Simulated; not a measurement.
# Single-point calculation, with input and output: ZnH2SO

The run: single-point calculation of ZnH2SO. Method and program: RKS PBE-D4/def2-TZVPP.

The geometry is a minimum found at another level. The geometry comes from this level: PBE0-D4/def2-TZVP.

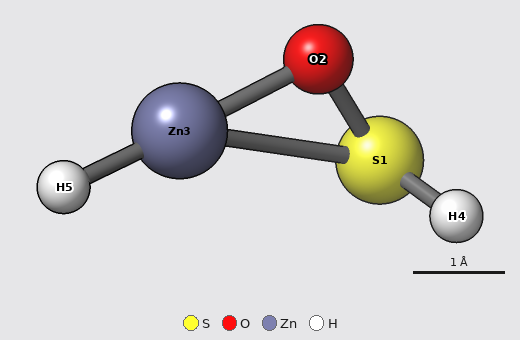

**Figure 1.** The structure (ball-and-stick view, seen at a tilt; atoms are numbered from 1 in the order of the input). Sticks mark near contacts. Bond lengths as drawn: H–S 1.35 Å, H–Zn 1.51 Å, O–S 1.65 Å, O–Zn 1.82 Å and S–Zn 2.74 Å.

Input
```yaml
crystal:
  periodic: [false, false, false]
  atoms:
    - {symbol: S, position_ang: [-1.107946, -1.103091, -0.142856]}
    - {symbol: O, position_ang: [-0.316002, -0.245759, 1.026544]}
    - {symbol: Zn, position_ang: [1.119836, 0.462203, 0.165320]}
    - {symbol: H, position_ang: [-2.021005, -0.186320, -0.536478]}
    - {symbol: H, position_ang: [2.325126, 1.072968, -0.512540]}
basis:
  gaussian: {orbitals: def2-TZVPP}
hamiltonian: {xc: pbe, dispersion: d4}
```

Launched with:
```bash
dft run in.yaml --threads 2 --pin off --events-out ev --progress --plain --max-ram 4352MiB
```

The program's output
```
Functional definition: PBE
  name "PBE"
  cite "Perdew, Burke & Ernzerhof, Phys. Rev. Lett. 77, 3865 (1996) doi:10.1103/PhysRevLett.77.3865"
  parent pbe
  parameter kappa = 0.804
  parameter beta = 0.06672455060314922
  exchange = pbe_x(kappa = kappa, mu = beta*pi^2/3)
  correlation = pbe_c(beta = beta)
1052 factors; their error is unknown
mean field evaluation 1: about -61312.6080 eV, gradient 8.3e1 eV
mean field evaluation 2: about -61202.5439 eV, gradient 2.4e2 eV
mean field evaluation 4: about -61320.2983 eV, gradient 3.1e1 eV
mean field evaluation 8: about -61321.4804 eV, gradient 2.6e-1 eV
mean field evaluation 16: about -61321.4692 eV, gradient 1.3e-4 eV
mean field -61321.46919220 eV, -2253.5224276285 hartree, gradient 2.5e-5 eV, S^2 0.000000; 0 other end points of the search recorded, 0 dependent functions left out
reference -61321.46923385 eV, -2253.5224291593 hartree; 28, 28 occupied and 137, 137 virtual orbitals, 1052 factors
Total energy: -61321.56137005 eV, -2253.5258151021 hartree
```

Summary

```csv
quantity,value
outcome,converged
total energy,−61321.5614 eV
mean-field energy,−61321.4692 eV
dispersion energy,−0.0921 eV
SCF solution under orbital rotations,stable
hardware,"2 threads of Arm Neoverse V1, 23 GiB of memory available, shared host"
wall time,2.2 s (CPU time 4 s)
peak memory,0.19 GiB
```
